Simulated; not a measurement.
# The hydrogen on a lattice site H_F in KZnF3 (Pm-3m) at charge −1

Aim: the structure, spin and electronic states of H_F in KZnF3 (Pm-3m) with charge −1. The model is a cell of 40 host atoms with 1 F taken out and 1 H put in.

Calculated with an electronic-structure code; plane-wave PAW DFT, PBE; relaxation and single points of a defect supercell at fixed charge in a uniform background.

## Step 1: Set-up

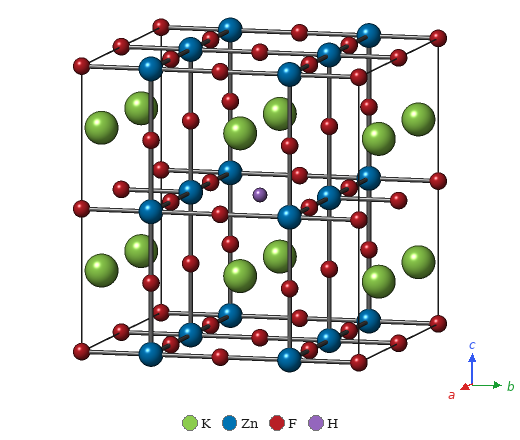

The starting structure, seen slightly off an axis (potassium green, zinc blue, fluorine red, hydrogen purple). Some periodic images of atoms are drawn too.

The cell holds 40 atoms: 8 K, 8 Zn, 23 F and 1 H. Its edges and angles: a = 8.255 Å, b = 8.255 Å, c = 8.255 Å, α = 90.0°, β = 90.0°, γ = 90.0°. It derives from KZnF3 (space group Pm-3m). Nearest the centre at fractional (0.250, 0.500, 0.250): H14 at 0.00 Å, Zn2 at 2.06 Å, Zn12 at 2.06 Å, K31 at 2.92 Å, F23 at 2.92 Å, F33 at 2.92 Å, K16 at 2.92 Å, F15 at 2.92 Å. The cell carries charge −1.

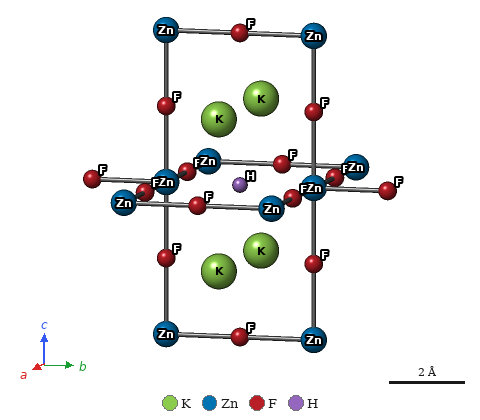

The atoms within 5 Å of the centre.

As a file:

```xyz
40
Lattice="8.2551 0.0000 0.0000 0.0000 8.2551 0.0000 0.0000 0.0000 8.2551" Properties=species:S:1:pos:R:3 pbc="T T T"
K     0.0000    0.0000    0.0000
Zn    2.0638    2.0638    2.0638
F     0.0000    2.0638    2.0638
F     2.0638    0.0000    2.0638
F     2.0638    2.0638    0.0000
K     0.0000    0.0000    4.1275
Zn    2.0638    2.0638    6.1913
F     0.0000    2.0638    6.1913
F     2.0638    0.0000    6.1913
F     2.0638    2.0638    4.1275
K     0.0000    4.1275    0.0000
Zn    2.0638    6.1913    2.0638
F     0.0000    6.1913    2.0638
H     2.0638    4.1275    2.0638
F     2.0638    6.1913    0.0000
K     0.0000    4.1275    4.1275
Zn    2.0638    6.1913    6.1913
F     0.0000    6.1913    6.1913
F     2.0638    4.1275    6.1913
F     2.0638    6.1913    4.1275
K     4.1275    0.0000    0.0000
Zn    6.1913    2.0638    2.0638
F     4.1275    2.0638    2.0638
F     6.1913    0.0000    2.0638
F     6.1913    2.0638    0.0000
K     4.1275    0.0000    4.1275
Zn    6.1913    2.0638    6.1913
F     4.1275    2.0638    6.1913
F     6.1913    0.0000    6.1913
F     6.1913    2.0638    4.1275
K     4.1275    4.1275    0.0000
Zn    6.1913    6.1913    2.0638
F     4.1275    6.1913    2.0638
F     6.1913    4.1275    2.0638
F     6.1913    6.1913    0.0000
K     4.1275    4.1275    4.1275
Zn    6.1913    6.1913    6.1913
F     4.1275    6.1913    6.1913
F     6.1913    4.1275    6.1913
F     6.1913    6.1913    4.1275
```

Screening for the image-charge correction: ε∞ = 2.38, ε0 = 10.61, computed on the host (DFPT, PBE).

The cell's shortest repeat is 8.3 Å.

Spin is on, and the cell's moment is fixed at 1 μB.

## Step 2: Geometry, PBE

Random displacements of about 0.03 Å break the site symmetry at the start, so that the relaxation can reach a distorted minimum if there is one. Forces are taken at one point at (¼, ¼, ¼). The cell holds 1 electron more than the neutral one, with a uniform background that keeps it neutral on the whole. The electron count is odd, so at least one spin is unpaired; this run locks the moment at 1 μB.

The input, qm1_M1.relax/input.yaml:

```yaml
crystal:
  lattice:
    - [4.12753451, 0.0, 0.0]
    - [0.0, 4.12753451, 0.0]
    - [0.0, 0.0, 4.12753451]
  atoms:
    - { symbol: K, position: [0.0, 0.0, 0.0] }
    - { symbol: Zn, position: [0.5, 0.5, 0.5] }
    - { symbol: F, position: [0.0, 0.5, 0.5] }
    - { symbol: F, position: [0.5, 0.0, 0.5] }
    - { symbol: F, position: [0.5, 0.5, 0.0] }
  supercell: [2, 2, 2]
  defects: [{ substitution: { at: 13, symbol: H } }]
total_charge: -1
basis:
  ecutwfc: 420
  xc_grid: 2
hamiltonian:
  xc: pbe
kpoints:
  mp_grid: { grid: [1, 1, 1], shift: [0.25, 0.25, 0.25] }
magnetization:
  spin_polarized: true
  initial_magnetization: 1
  spin_locking: { lock_magnetization: hard }
scf:
  occupations: { method: fixed }
  max_iter: 80
output:
  forces: true
  charged_corrections: { epsilon: 2.38, static_epsilon: 10.61 }
relax:
  f_tol: 0.02
  max_steps: 80
  random_displacement: { amplitude: 0.03, seed: 600 }
checkpoint:
  write: "../qm1_M1.relax.run"
  compress: false
  write_wavefunctions: true
  write_every: 100000
```

Launch:

```console
> dft run input.yaml --threads 2 --pin off --max-ram 3768MiB --backend cpu --events-out ev --progress --plain --runs-dir out
```

Numbers of over 12 decimals in the logs are rounded to 6 here.

What it wrote:

```text
[... repeated set-up lines and file paths are left out, and long positions are rounded to six places ...]
Engine: dft, aarch64-unknown-linux-gnu
Pseudopotentials: kind: paw
Pseudopotential: K, paw, valence charge 9, recommended cutoff 420 eV (normal), K.paw
Pseudopotential: Zn, paw, valence charge 12, recommended cutoff 420 eV (normal), Zn.paw
Pseudopotential: F, paw, valence charge 7, recommended cutoff 420 eV (normal), F.paw
Pseudopotential: H, paw, valence charge 1, recommended cutoff 420 eV (normal), H.paw
Functional definition: PBE
  parameter kappa = 0.804
  parameter beta = 0.066725
  exchange = pbe_x(kappa = kappa, mu = beta*pi^2/3)
  correlation = pbe_c(beta = beta)
Crystal: 40 atoms, lattice volume = 562.551 Å³
Basis set: ecut = 420 eV, 11067 PW (Γ), exchange–correlation on 120×120×120 points (8 copies of the dense FFT grid, shifted against one another)
Bands: 206, of which v1, the nominal top of the filled ones, is band 166 counted from 1 (165 counted from 0)
Symmetry: 1 space group operations
k-points: 1
Non-local potential: K, projectors of the file, l = 0: 3, l = 1: 2, l = 2: 2
Non-local potential: Zn, projectors of the file, l = 0: 2, l = 1: 2, l = 2: 3, l = 3: 1
Non-local potential: F, projectors of the file, l = 0: 2, l = 1: 2, l = 2: 1
Non-local potential: H, projectors of the file, l = 0: 2, l = 1: 1
PAW form: soft (Blöchl's): semilocal exchange-correlation on the pseudo side does not see the compensation charge
PAW one-centre angular grid: K, 110 points (default); XC on 64 Gauss nodes
PAW one-centre angular grid: Zn, 590 points (default); XC on 64 Gauss nodes
PAW one-centre angular grid: F, 110 points (default); XC on 64 Gauss nodes
PAW one-centre angular grid: H, 110 points (default); XC on 64 Gauss nodes
Initial density: superposition of atomic densities (chi_scale 0.1, normalization cell, long waves kept (reshape's long-wave potential 0.33 eV rms))
Starting moments: Σ|m| = 1 μB on 40 of 40 sites
Initial wavefunctions: pseudopotential atomic-orbital guess
Functional: x = pbe(κ = 0.804, μ = 0.219515), c = pbe(β = 0.066725)
SCF iter   1: F=—  HF=-57540.766673 eV  |F-HF|=—  |Δ(HF+E_count)|=         —  Δρ=9.43e-2 (↑9.29e-2 ↓9.43e-2)  dr2=1.63e2  dr2_m=6.33e-2  M=1.000 μB ∫|m|=1.023 μB  β_m=0.30  ethr=3.10e-3  ⟨swp⟩=5.0  Hψ=1352  notcnv=0  defer=74
preconditioner: auto → Resta (q_TF=auto, 2.497 Å⁻¹)  ε∞=4.4  [insulator: Δε(μ)=1.039 eV  Ē_g=15.147 eV  n_scr=146 (ndim 8)  ℏωp=27.8 eV  f_vac=0.012  ε∞_Penn≈4.4]
spin=Collinear: Resta preconditioning applied to the charge; magnetization (m = ρ↑ − ρ↓) channel mixes plain (no charge-response kernel on spin).
SCF iter   2: F=—  HF=-57501.269902 eV  |F-HF|=—  |Δ(HF+E_count)|=    3.95e1  Δρ=3.60e-2 (↑3.48e-2 ↓3.60e-2)  dr2=3.15e1  dr2_m=2.75e-2  M=1.000 μB ∫|m|=1.019 μB  β_m=0.38  ethr=3.10e-3  ⟨swp⟩=3.0  Hψ=777  notcnv=0  defer=76
SCF iter   3: F=—  HF=-57491.411752 eV  |F-HF|=—  |Δ(HF+E_count)|=    9.86e0  Δρ=1.47e-2 (↑1.35e-2 ↓1.47e-2)  dr2=6.47e0  dr2_m=6.17e-3  M=1.000 μB ∫|m|=1.037 μB  β_m=0.59  ethr=3.10e-3  ⟨swp⟩=2.0  Hψ=727  notcnv=0  defer=77
SCF iter   4: F=—  HF=-57488.512747 eV  |F-HF|=—  |Δ(HF+E_count)|=    2.90e0  Δρ=4.39e-3 (↑4.39e-3 ↓4.38e-3)  dr2=3.99e-1  dr2_m=4.71e-3  M=1.000 μB ∫|m|=1.065 μB  β_m=0.79  ethr=1.95e-3  ⟨swp⟩=2.0  Hψ=789  notcnv=0  defer=77
SCF iter   5: F=—  HF=-57488.567543 eV  |F-HF|=—  |Δ(HF+E_count)|=   5.48e-2  Δρ=3.57e-3 (↑3.57e-3 ↓3.47e-3)  dr2=1.80e-1  dr2_m=2.25e-4  M=1.000 μB ∫|m|=1.067 μB  β_m=0.63  ethr=1.20e-4  ⟨swp⟩=3.0  Hψ=1021  notcnv=0  defer=77
SCF iter   6: F=—  HF=-57488.490254 eV  |F-HF|=—  |Δ(HF+E_count)|=   7.73e-2  Δρ=7.23e-4 (↑7.23e-4 ↓6.38e-4)  dr2=1.48e-2  dr2_m=1.70e-4  M=1.000 μB ∫|m|=1.068 μB  β_m=0.80  ethr=5.43e-5  ⟨swp⟩=3.0  Hψ=625  notcnv=0  defer=77
SCF iter   7: F=—  HF=-57488.488801 eV  |F-HF|=—  |Δ(HF+E_count)|=   1.45e-3  Δρ=1.99e-4 (↑1.96e-4 ↓1.99e-4)  dr2=7.27e-4  dr2_m=2.92e-6  M=1.000 μB ∫|m|=1.069 μB  β_m=0.87  ethr=4.48e-6  ⟨swp⟩=3.0  Hψ=652  notcnv=0  defer=77
SCF iter   8: F=—  HF=-57488.489231 eV  |F-HF|=—  |Δ(HF+E_count)|=   4.30e-4  Δρ=2.08e-4 (↑2.08e-4 ↓2.07e-4)  dr2=5.08e-4  dr2_m=7.91e-7  M=1.000 μB ∫|m|=1.070 μB  β_m=0.78  ethr=2.20e-7  ⟨swp⟩=2.0  Hψ=763  notcnv=0  defer=77
SCF iter   9: F=—  HF=-57488.489118 eV  |F-HF|=—  |Δ(HF+E_count)|=   1.13e-4  Δρ=6.66e-5 (↑6.66e-5 ↓6.44e-5)  dr2=6.49e-5  dr2_m=1.89e-7  M=1.000 μB ∫|m|=1.070 μB  β_m=0.75  ethr=1.54e-7  ⟨swp⟩=2.0  Hψ=656  notcnv=0  defer=77
SCF iter  10: F=—  HF=-57488.489106 eV  |F-HF|=—  |Δ(HF+E_count)|=   1.25e-5  Δρ=2.85e-5 (↑2.79e-5 ↓2.85e-5)  dr2=1.15e-5  dr2_m=1.88e-8  M=1.000 μB ∫|m|=1.070 μB  β_m=0.65  ethr=1.96e-8  ⟨swp⟩=2.0  Hψ=565  notcnv=0  defer=77
SCF iter  11: F=-57488.489105 eV  HF=-57488.489104 eV  |F-HF|=9.90e-7  |Δ(HF+E_count)|=   1.75e-6  Δρ=6.42e-6 (↑6.42e-6 ↓6.38e-6)  dr2=9.39e-7  dr2_m=8.66e-9  M=1.000 μB ∫|m|=1.070 μB  ethr=3.02e-9  ⟨swp⟩=3.0  Hψ=972  notcnv=0
SCF 1 converged in 11 iterations: F = -57488.489105 eV  dr2 = 9.39e-7
  greatest PAW one-centre occupation: 0.994 electrons in one spin orbital (limit 2), on the Zn atom at site 6 (counted from 0), in its partial waves of l = 2
relax step   1: F+E_penalty+E_count = -57488.48910525 eV  Δ(F+E_penalty+E_count) = +0.000e0 eV  max|allowed force component| = 7.561e-1 eV/Å  Δτ_max = 0.0000 Å  (11 SCF iters, dr2 threshold 1.00e-5 eV, accepted)
[... the SCF cycles and remarks between the steps are left out from here to the last step ...]
relax step   2: F+E_penalty+E_count = -57488.54361602 eV  Δ(F+E_penalty+E_count) = -5.451e-2 eV  max|allowed force component| = 5.945e-1 eV/Å  Δτ_max = 0.1949 Å  (6 SCF iters, dr2 threshold 3.57e-5 eV, accepted)
relax step   3: F+E_penalty+E_count = -57488.68948853 eV  Δ(F+E_penalty+E_count) = -1.459e-1 eV  max|allowed force component| = 4.435e-2 eV/Å  Δτ_max = 0.1581 Å  (7 SCF iters, dr2 threshold 2.21e-5 eV, accepted)
relax step   4: F+E_penalty+E_count = -57488.69238439 eV  Δ(F+E_penalty+E_count) = -2.896e-3 eV  max|allowed force component| = 3.455e-2 eV/Å  Δτ_max = 0.0239 Å  (8 SCF iters, accepted)
relax step   5: F+E_penalty+E_count = -57488.69286387 eV  Δ(F+E_penalty+E_count) = -4.795e-4 eV  max|allowed force component| = 9.670e-3 eV/Å  Δτ_max = 0.0039 Å  (6 SCF iters, accepted)
relax step   6: F+E_penalty+E_count = -57488.69293820 eV  Δ(F+E_penalty+E_count) = -7.432e-5 eV  max|allowed force component| = 6.461e-3 eV/Å  Δτ_max = 0.0020 Å  (5 SCF iters, accepted)
[...]
SCF 14 converged in 3 iterations: F = -57488.695852 eV  dr2 = 4.24e-8
relax step  14: F+E_penalty+E_count = -57488.69585157 eV  Δ(F+E_penalty+E_count) = -8.358e-8 eV  max|allowed force component| = 1.673e-2 eV/Å  Δτ_max = 0.0000 Å  (3 SCF iters, accepted)
NSCF: frozen V_eff on 1 k-points
the band table was solved once a step of the walk had ended and its energy, with any forces and stress, was formed, with the checks that follow a solve (1791 applications of the Hamiltonian). They found nothing against the state; [...]
SCF converged after 3 iterations
Magnetization: 1.0000 μB (166.0000 up, 165.0000 down)
Absolute magnetization: 1.0399 μB (∫|ρ↑−ρ↓|, with the PAW one-centre terms)
Spin contamination: 0.0004 ħ² per cell (⟨S²⟩ above its minimum at these occupations)
Per-site moments (μB) at R_I (Å): [(0.00346736, 1.167337), (0.027091, 0.752860), (0.00600349, 0.845743), [... 37 left out ...]
Free energy (F): -57488.695852 eV
Harris-Foulkes:  -57488.695852 eV  (|F-HF|=3.65e-9)
Internal energy: -57488.695852 eV  (E = F + TS)
E sigma→0 (E₀):  -57488.695852 eV
Fermi energy:    7.844382 (↑ 7.844382, ↓ 3.662528) eV
--- Per-component energies (eV) ---
  E_band       = -1365.369026
  E_kinetic    = 7858.607770
  E_local      = -32793.715873  (includes V_loc(G=0)·N_el)
  E_nonlocal   = 6776.870459
  E_hartree    = 12964.642822
  E_xc         = -4024.658968
  E_vxc        = -4101.434603  (∫ρ·V_xc dr)
  E_paw        = -25554.316478  (= ΣΔE_a)
  E_vpaw       = -5035.024175  (= ΣTr[D̂ρ^β])
  E_aug_tail   = 0.043372  (compensation charges beyond the density's cutoff)
  E_ewald      = -22716.168955
  E_smearing   = -0.000000  (= −TS)
  E_closure    = 0.000000  (closes the sum)
  E_deformation_potential = -12.762854  (in the stress; not in F)
  Σ components = -57488.695852   (vs F -57488.695852, Δ=0.00e0)
--- Forces (eV/Å), atoms counted from 1 ---
  atom   1  K      0.00508417     0.00239367     0.00076633
  atom   2  Zn     0.00638220     0.01226193     0.00131624
  atom   3  F     -0.00187468    -0.00060636     0.00118489
  atom   4  F     -0.00087531     0.01458717     0.00948958
  atom   5  F     -0.00270457     0.00061440    -0.00593426
  atom   6  K     -0.00587279     0.00023331    -0.00449574
  atom   7  Zn    -0.00429104     0.00760856     0.00790262
  atom   8  F     -0.00484444     0.00023969     0.00657840
  atom   9  F      0.00478186    -0.00690487     0.00693345
  atom  10  F     -0.00228729    -0.00294137    -0.00659170
  atom  11  K      0.00282064     0.00015784     0.00170530
  atom  12  Zn     0.00740660    -0.01671911    -0.01053691
  atom  13  F     -0.00805575    -0.00472691     0.00051788
  atom  14  H     -0.00509947     0.00253951    -0.00373050
  atom  15  F     -0.00144702    -0.00735617    -0.00792469
  atom  16  K     -0.00290572     0.00092139     0.00047358
  atom  17  Zn    -0.00330660     0.00644817     0.00239739
  atom  18  F     -0.00100795     0.00351433    -0.00178740
  atom  19  F      0.00370603    -0.00464706    -0.00003868
  atom  20  F      0.00167991    -0.00788847     0.00993883
  atom  21  K     -0.00319497     0.00345015    -0.00693842
  atom  22  Zn     0.00146828     0.01109540    -0.00021156
  atom  23  F     -0.00405153    -0.00514430    -0.00373533
  atom  24  F      0.00859589    -0.00712860     0.00086171
  atom  25  F     -0.00073858    -0.00373985     0.00388730
  atom  26  K      0.00528916    -0.00101014     0.00278557
  atom  27  Zn     0.00284645    -0.01238370    -0.01156606
  atom  28  F      0.00689771     0.00371062     0.00882991
  atom  29  F     -0.00862537     0.00296037    -0.00940576
  atom  30  F      0.00174601     0.00028322     0.00412374
  atom  31  K     -0.00107261     0.00041417    -0.00208661
  atom  32  Zn    -0.00287280     0.00332445     0.00556850
  atom  33  F      0.00493178    -0.00824911     0.00045626
  atom  34  F      0.00463109    -0.00397389     0.00226246
  atom  35  F     -0.00446038     0.00064597    -0.00123476
  atom  36  K      0.00144517     0.00634728     0.00338061
  atom  37  Zn     0.01244702    -0.00098493     0.00755921
  atom  38  F     -0.00244244     0.00023108    -0.00292645
  atom  39  F     -0.00523015     0.01029718    -0.00520201
  atom  40  F     -0.00488228     0.00039794    -0.00457675
  max |Σ_I F_I| component: 2.73e-4 eV/Å
--- Charged-cell corrections in eV (Makov–Payne, q = -1.000 e, ε = 10.610) ---
  F (periodic)     = -57488.695852  (uncorrected; the corrections below are reported, never added to it)
  E_corr1          = +0.233233  (monopole, q²α_M/2εL)
  F Makov-Payne    = -57488.462618  (F + E_corr1; no measured alignment; for a localised charge, not one spread in a band: unchecked)
  no potential alignment in this run, which stands beside a crystal: run the host's input off dft write-host-input, and read the two finished runs by dft place-levels (neither reads a slab, a wire or a sheet, whose cell leaves a vacuum)
--- Band table (eV) ---
  k-point 0 ↑: bands = ["-23.7481", "-23.7401", "-23.7358", "-23.7294", [... 198 left out ...] "14.3470", "14.3828", "14.3937", "14.4456"]
  k-point 0 ↓: bands = ["-23.7451", "-23.7372", "-23.7326", "-23.7264", [... 198 left out ...] "14.3725", "14.4062", "14.4177", "14.4631"]
--- Relaxed structure (14 steps of the walk, 13 accepted, 0 SCFs on fresh bases) ---
  F+E_penalty+E_count = -57488.69585157 eV   max|allowed force component| = 1.673e-2 eV/Å
  atoms:
    - { symbol: K, position: [0.007691, 0.000212, 0.008331] }
    - { symbol: Zn, position: [0.248722, 0.286839, 0.249099] }
    - { symbol: F, position: [-0.002038, 0.252998, 0.253891] }
    - { symbol: F, position: [0.250439, -0.014768, 0.249923] }
    - { symbol: F, position: [0.248235, 0.253317, -0.001785] }
    - { symbol: K, position: [0.008638, 0.000586, 0.493147] }
    - { symbol: Zn, position: [0.250005, 0.249918, 0.749765] }
    - { symbol: F, position: [-0.000879, 0.247704, 0.745720] }
    - { symbol: F, position: [0.253385, -0.000547, 0.749533] }
    - { symbol: F, position: [0.253496, 0.253324, 0.500870] }
    - { symbol: K, position: [-0.006086, 0.501311, -0.006069] }
    - { symbol: Zn, position: [0.251140, 0.731250, 0.251687] }
    - { symbol: F, position: [-0.003140, 0.744499, 0.251065] }
    - { symbol: H, position: [0.250813, 0.507908, 0.251371] }
    - { symbol: F, position: [0.248697, 0.744083, -0.002844] }
    - { symbol: K, position: [-0.006187, 0.500980, 0.506883] }
    - { symbol: Zn, position: [0.250210, 0.749402, 0.750894] }
    - { symbol: F, position: [-0.000742, 0.752267, 0.750432] }
    - { symbol: F, position: [0.245631, 0.499701, 0.750267] }
    - { symbol: F, position: [0.250454, 0.743877, 0.504933] }
    - { symbol: K, position: [0.492367, 0.000433, 0.008664] }
    - { symbol: Zn, position: [0.749640, 0.249962, 0.250299] }
    - { symbol: F, position: [0.500722, 0.253934, 0.248100] }
    - { symbol: F, position: [0.748705, -0.000408, 0.253114] }
    - { symbol: F, position: [0.751937, 0.248896, -0.000736] }
    - { symbol: K, position: [0.492036, 0.001190, 0.492058] }
    - { symbol: Zn, position: [0.749659, 0.247263, 0.750108] }
    - { symbol: F, position: [0.500441, 0.255185, 0.751584] }
    - { symbol: F, position: [0.746073, -6.588579869981437e-5, 0.747640] }
    - { symbol: F, position: [0.746024, 0.254645, 0.500836] }
    - { symbol: K, position: [0.506852, 0.500990, -0.005485] }
    - { symbol: Zn, position: [0.750628, 0.749544, 0.250408] }
    - { symbol: F, position: [0.504732, 0.743413, 0.248658] }
    - { symbol: F, position: [0.750304, 0.499781, 0.246879] }
    - { symbol: F, position: [0.752586, 0.751736, -0.000428] }
    - { symbol: K, position: [0.506017, 0.500803, 0.506302] }
    - { symbol: Zn, position: [0.750078, 0.753454, 0.750446] }
    - { symbol: F, position: [0.501177, 0.744761, 0.752607] }
    - { symbol: F, position: [0.753474, 0.500422, 0.753161] }
    - { symbol: F, position: [0.750314, 0.745686, 0.501517] }
```

Wall time 3.5 min (2 threads of Arm Neoverse V2, shared host); peak memory 1.5 GiB.

(Part 1 of 3 ends here.)

[Logs are printed without paths, hosts, clocks, repeated set-up lines and the standing remarks that a program may print on its own settings, such as how far it seeks lower states.]

[Hosts, paths, dates, database ids (printed as entryN), source tags and the programs' standing remarks are cut or masked in the printed files.]

[A defect's name tells the site on which it was built; relaxed atoms can leave that site.]

[For some hosts the program warned that the k-mesh of the response run may be too coarse for force constants and the static dielectric constant; such warnings are not shown here.]
